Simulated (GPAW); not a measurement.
**A GW run on BaO2 (I4/mmm) in GPAW, with inputs changed**

What do changed inputs do to GW on BaO2 (I4/mmm)?

Calculated with GPAW 26.7.0; LDA and many-body steps on it, plane waves.

## 1. Set-up

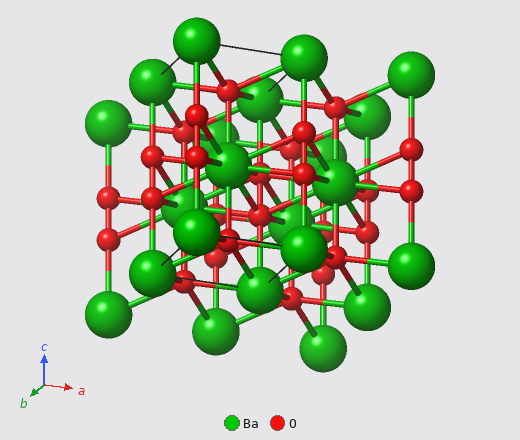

The cell as given, from a free direction (barium green, oxygen red). 2×2×1 cells are drawn. This picture shows the conventional cell, with its axes. Some periodic images of atoms are drawn too.

Structure file:

```cif
data_structure
_symmetry_space_group_name_H-M 'P 1'
_symmetry_Int_Tables_number 1
_cell_length_a 4.3259
_cell_length_b 4.3259
_cell_length_c 4.3259
_cell_angle_alpha 127.869
_cell_angle_beta 127.869
_cell_angle_gamma 76.838
_cell_volume 48.98
loop_
_atom_site_label
_atom_site_type_symbol
_atom_site_fract_x
_atom_site_fract_y
_atom_site_fract_z
_atom_site_occupancy
Ba1 Ba 0.00000 0.00000 0.00000 1
O2 O 0.39070 0.39070 0.00000 1
O3 O 0.60930 0.60930 0.00000 1
```

The cell and positions come from the Crystallography Open Database and are kept as given unless a step says otherwise. Spin-orbit coupling is left out unless a step names it.

## 2. Base

This step: GPAW 26.7.0; G0W0 on LDA, plane waves, PAW.

G0W0 replaces the xc potential by the self-energy, built once from these orbitals. Only a window of levels is corrected, while the sums run over the empty bands that the input names.

Contents of run.py:

```python
import json
import numpy as np
from gpaw.mpi import world
from gpaw.response.g0w0 import G0W0

gw = G0W0('full.gpw',
    filename='gw',
    kpts=[0, 12],
    bands=(9, 13),
    ecut=60,
    nbands=51,
    integrate_gamma='WS',
    ppa=True)
gw.calculate()
res = {mode: {k: v for k, v in r.items() if k != 'sigma_eskwn'}
       for mode, r in gw.all_results.items()}

if world.rank == 0:
    with open('result.json', 'w') as f:
        json.dump(res, f, default=lambda x: x.tolist())
```

Started as:

```sh
$ mpirun -n 4 gpaw python run.py
```

Numbers of over 12 decimals in the logs are rounded to 6 here.

Output:

```text
Using integrator: PointIntegrator
FrequencyGridDescriptor(from 0.000+0.000j to 0.000+27.211j eV, 2 points)
Nonperiodic BCs:  [False False False]
Using integrator: PointIntegrator
FrequencyGridDescriptor(from 0.000+0.000j to 0.000+27.211j eV, 2 points)
Nonperiodic BCs:  [False False False]
  ___  _ _ _
 |   || | | |
 | | || | | |
 |__ ||_____|
 |___|

BZ k-points: Symmetries present (total): 16

  [... matrices ...]
64 k-points: 4 x 4 x 4 Monkhorst-Pack grid + [1/8,1/8,1/8]
13 k-points in the irreducible part of the Brillouin zone
       k-points in crystal coordinates                weights
   0:     0.00000000    0.00000000    0.00000000          1/64
   1:     0.25000000   -0.25000000    0.00000000          4/64
   2:     0.25000000   -0.25000000    0.25000000          4/64
   3:     0.25000000    0.00000000    0.00000000          8/64
   4:     0.25000000    0.25000000   -0.25000000          2/64
   5:     0.25000000    0.25000000    0.25000000          2/64
   6:     0.50000000    0.00000000    0.25000000          8/64
   7:     0.50000000    0.00000000    0.50000000          4/64
   8:     0.50000000    0.25000000    0.25000000         16/64
   9:     0.50000000    0.25000000    0.50000000          8/64
          ...
  12:     0.50000000    0.50000000    0.50000000          1/64

Distributing spins, k-points and bands (1 x 2 x 4) over 4 processes
Number of blocks: 1

Quasi particle states:
k-points (IBZ indices): [0, 12]
Band range: (9, 13)
  [... matrices ...]
Computational parameters:
Plane wave cut-off: 60 eV
Number of bands: 51
Coulomb cutoff: None
Broadening: 0.1 eV

fxc modes: GW
Kernel: RPA
Using Godby-Needs plasmon-pole approximation:
  Fitting energy: i*E0, E0 = 1.000 Hartree
Summing all q:

Calculating screened Coulomb potential
No Coulomb truncation
FrequencyGridDescriptor(from 0.000+0.000j to 0.000+27.211j eV, 2 points)
Removing empty qpoint cache files...

Calculating chi0 body with:
    Ground state adapter containing:
    Number of spins: 1
    Number of kpoints: 64
    Number of irreducible kpoints: 13
    Number of completely occupied states: 11
    Number of partially occupied states: 11
    Occupied states memory: 2.622604 M / cpu

    Linear response parametrization:
    q_c: [0.0, 0.0, 0.0]
    Number of frequency points: 2
    Planewave cutoff: 60.0
    Number of bands: 51
    Number of planewaves: 61
    Broadening (eta): 1e-06
    comm.size: 4
    kncomm.size: 4
    blockcomm.size: 1

    Memory estimate of potentially large arrays:
        chi0_wGG: 0.113556 M / cpu
Integrating chi0 body.

Symmetries of q_c:
    Direct symmetries (Uq -> q): 16
    Indirect symmetries (TUq -> q): 0
In total 16 allowed symmetries.

  [... matrices ...]
13 groups of equivalent kpoints. 79.6875% reduction.

Integral kind: response function
Integrating chi0 head and wings.

Symmetries of q_c:
    Direct symmetries (Uq -> q): 16
    Indirect symmetries (TUq -> q): 0
In total 16 allowed symmetries.

  [... matrices ...]
13 groups of equivalent kpoints. 79.6875% reduction.

Integral kind: response function wings

Calculating chi0 body with:
    Ground state adapter containing:
    Number of spins: 1
    Number of kpoints: 64
    Number of irreducible kpoints: 13
    Number of completely occupied states: 11
    Number of partially occupied states: 11
    Occupied states memory: 2.622604 M / cpu

[... the further q-points ...]

Results:
f:      Occupation numbers
eps:     KS-eigenvalues [eV]
vxc:     KS vxc [eV]
exx:     Exact exchange [eV]
sigma:   Self-energies [eV]
dsigma:  Self-energy derivatives
Z:       Renormalization factors
qp:      QP-energies [eV]

k-point 0 (0): (0.000, 0.000, 0.000)                GW
band       f     eps     vxc     exx   sigma  dsigma       Z      qp
                                                                   GW
   9   1.000   5.705 -18.693 -24.187   4.595  -0.268   0.788   4.996
  10   1.000   5.705 -18.693 -24.187   4.595  -0.268   0.788   4.996
  11   0.000  10.081 -11.282  -5.851  -3.611  -0.161   0.862  11.649
  12   0.000  11.343 -12.223  -6.831  -3.640  -0.163   0.860  12.849

k-point 1 (12): (0.500, 0.500, 0.500)                GW
band       f     eps     vxc     exx   sigma  dsigma       Z      qp
                                                                   GW
   9   1.000   6.915 -21.180 -26.691   4.893  -0.269   0.788   6.427
  10   1.000   6.915 -21.180 -26.691   4.893  -0.269   0.788   6.427
  11   0.000   8.887 -10.454  -5.375  -3.494  -0.158   0.864  10.257
  12   0.000  11.186 -21.207 -13.602  -4.220  -0.263   0.792  13.866
```

Wall time 18 s (4 MPI ranks of Arm Neoverse V2, shared host); peak memory 1.2 GiB.

This step gave:

```yaml
g0w0_gap_on_the_points_computed: 3.830 eV
least_direct_g0w0_gap_on_the_computed_points: 3.830 eV
z_at_the_valence_top: 0.7883
z_at_the_conduction_bottom: 0.8638
starting_gap_on_the_mesh: 1.972 eV
k_of_the_valence_top: 0.5, 0.5, 0.5
k_of_the_conduction_bottom: 0.5, 0.5, 0.5
```

The gap on the mesh goes from 1.97 eV to 3.83 eV, a correction of +1.86 eV.

## 3. Fit frequency of the plasmon pole

Changes to run.py since step 2:

```diff
@@ -9,6 +9,7 @@
     bands=(9, 13),
-    ecut=60,
-    nbands=51,
+    ecut=80,
+    nbands=79,
     integrate_gamma='WS',
-    ppa=True)
+    ppa=True,
+    E0=15.0)
 gw.calculate()
```

Started as:

```sh
$ mpirun -n 4 gpaw python run.py
```

Output:

```text
Using integrator: PointIntegrator
FrequencyGridDescriptor(from 0.000+0.000j to 0.000+15.000j eV, 2 points)
Nonperiodic BCs:  [False False False]
Using integrator: PointIntegrator
FrequencyGridDescriptor(from 0.000+0.000j to 0.000+15.000j eV, 2 points)
Nonperiodic BCs:  [False False False]
  ___  _ _ _
 |   || | | |
 | | || | | |
 |__ ||_____|
 |___|

BZ k-points: Symmetries present (total): 16

  [... matrices ...]
64 k-points: 4 x 4 x 4 Monkhorst-Pack grid + [1/8,1/8,1/8]
13 k-points in the irreducible part of the Brillouin zone
       k-points in crystal coordinates                weights
   0:     0.00000000    0.00000000    0.00000000          1/64
   1:     0.25000000   -0.25000000    0.00000000          4/64
   2:     0.25000000   -0.25000000    0.25000000          4/64
[...]
9:     0.50000000    0.25000000    0.50000000          8/64
          ...
  12:     0.50000000    0.50000000    0.50000000          1/64

Distributing spins, k-points and bands (1 x 2 x 4) over 4 processes
Number of blocks: 1

Quasi particle states:
k-points (IBZ indices): [0, 12]
Band range: (9, 13)
  [... matrices ...]
Computational parameters:
Plane wave cut-off: 80 eV
Number of bands: 79
Coulomb cutoff: None
Broadening: 0.1 eV

fxc modes: GW
Kernel: RPA
Using Godby-Needs plasmon-pole approximation:
  Fitting energy: i*E0, E0 = 0.551 Hartree
Summing all q:

Calculating screened Coulomb potential
No Coulomb truncation
FrequencyGridDescriptor(from 0.000+0.000j to 0.000+15.000j eV, 2 points)
Removing empty qpoint cache files...

Calculating chi0 body with:
    Ground state adapter containing:
    Number of spins: 1
    Number of kpoints: 64
    Number of irreducible kpoints: 13
    Number of completely occupied states: 11
    Number of partially occupied states: 11
[...]
q_c: [0.0, 0.0, 0.0]
    Number of frequency points: 2
    Planewave cutoff: 80.0
    Number of bands: 79
    Number of planewaves: 69
    Broadening (eta): 1e-06
    comm.size: 4
    kncomm.size: 4
    blockcomm.size: 1

    Memory estimate of potentially large arrays:
        chi0_wGG: 0.145294 M / cpu
Integrating chi0 body.

Symmetries of q_c:
    Direct symmetries (Uq -> q): 16
    Indirect symmetries (TUq -> q): 0
In total 16 allowed symmetries.

  [... matrices ...]
13 groups of equivalent kpoints. 79.6875% reduction.

Integral kind: response function
Integrating chi0 head and wings.

Symmetries of q_c:
    Direct symmetries (Uq -> q): 16
    Indirect symmetries (TUq -> q): 0
In total 16 allowed symmetries.

  [... matrices ...]
13 groups of equivalent kpoints. 79.6875% reduction.

Integral kind: response function wings

Calculating chi0 body with:
    Ground state adapter containing:
    Number of spins: 1
    Number of kpoints: 64
    Number of irreducible kpoints: 13
    Number of completely occupied states: 11
    Number of partially occupied states: 11
    Occupied states memory: 2.622604 M / cpu

[... the further q-points ...]

Results:
f:      Occupation numbers
eps:     KS-eigenvalues [eV]
vxc:     KS vxc [eV]
exx:     Exact exchange [eV]
sigma:   Self-energies [eV]
dsigma:  Self-energy derivatives
Z:       Renormalization factors
qp:      QP-energies [eV]

k-point 0 (0): (0.000, 0.000, 0.000)                GW
band       f     eps     vxc     exx   sigma  dsigma       Z      qp
                                                                   GW
   9   1.000   5.705 -18.693 -24.187   4.565  -0.300   0.769   4.990
  10   1.000   5.705 -18.693 -24.187   4.565  -0.300   0.769   4.990
  11   0.000  10.081 -11.282  -5.851  -3.717  -0.177   0.849  11.537
[...]
k-point 1 (12): (0.500, 0.500, 0.500)                GW
band       f     eps     vxc     exx   sigma  dsigma       Z      qp
                                                                   GW
[...]
11   0.000   8.887 -10.454  -5.375  -3.572  -0.174   0.852  10.171
  12   0.000  11.186 -21.207 -13.602  -4.441  -0.290   0.775  13.638
```

Elapsed: 26 s, on 4 MPI ranks; peak memory 1.2 GiB.

This step gave:

| Quantity | Value |
| --- | --- |
| G0W0 gap on the points computed | 3.780 eV |
| least direct G0W0 gap on the computed points | 3.780 eV |
| Z at the valence top | 0.7692 |
| Z at the conduction bottom | 0.8520 |
| starting gap on the mesh | 1.972 eV |
| k of the valence top | 0.5, 0.5, 0.5 |
| k of the conduction bottom | 0.5, 0.5, 0.5 |

Against G0W0 in GPAW (4×4×4 mesh, 51 bands, screening to 60 eV, Godby-Needs plasmon pole), the gap moves by −0.050 eV.

## 4. Correction for sheets without truncation

Changes to run.py since step 3:

```diff
@@ -11,5 +11,5 @@
     nbands=79,
-    integrate_gamma='WS',
+    integrate_gamma='sphere',
     ppa=True,
-    E0=15.0)
+    q0_correction=True)
 gw.calculate()
```

Started as:

```sh
$ mpirun -n 4 gpaw python run.py
```

Output:

```text
Using integrator: PointIntegrator
FrequencyGridDescriptor(from 0.000+0.000j to 0.000+27.211j eV, 2 points)
Nonperiodic BCs:  [False False False]
Using integrator: PointIntegrator
FrequencyGridDescriptor(from 0.000+0.000j to 0.000+27.211j eV, 2 points)
Nonperiodic BCs:  [False False False]

--- the script ended with ---
AssertionError
```

Elapsed: 12 s, on 4 MPI ranks; peak memory 0.57 GiB.

The run stopped with an error after 12 s.

The fault put into this input: correction for sheets without truncation.

## 5. The runs together

Times are wall times on 4 MPI ranks of Arm Neoverse V2, shared host, good to a factor of about two.

| run | mesh | bands | screening cutoff (eV) | DFT gap (eV) | gap on the mesh (eV) | direct (eV) | time |
| --- | --- | --- | --- | --- | --- | --- | --- |
| base | 4×4×4 | 51 | 60 | 1.972 | 3.830 | 3.830 | 18 s |
| fit frequency of the plasmon pole | 4×4×4 | 79 | 80 | 1.972 | 3.780 | 3.780 | 26 s |

## 6. What came out

| Quantity | Value |
| --- | --- |
| base | 3.830 eV |
| fit frequency of the plasmon pole | 3.780 eV |
| known limits | not at the basis limit; no spin-orbit coupling |

In words: Fit frequency of the plasmon pole: −0.050 eV against base (keys changed: ecut_chi, nbands and E0; the shift is their joint effect). Bands and cutoff are finite, so the gap is not at the basis limit. The miss can reach some tenths of an eV and take either sign; the mesh is an error of its own. These stock PAW sets were not made for GW. In the G0W0 runs levels were corrected at 2 k points alone, so a gap called «on the mesh» is the least over those, and an edge elsewhere would be missed. The many-body steps are scalar-relativistic: spin-orbit coupling is not in them.

[Paths, hosts, dates, memory and timing lines, banners, echoed tables and standing remarks are left out of the program output.]

[Logs are printed without paths, hosts, clocks, repeated set-up lines and the standing remarks that a program may print on its own settings, such as how far it seeks lower states.]

[Runs of the session that timed out or met a known fault of the program may be left out.]

[Hosts, paths, dates, database ids (printed as entryN), source tags and the programs' standing remarks are cut or masked in the printed files.]
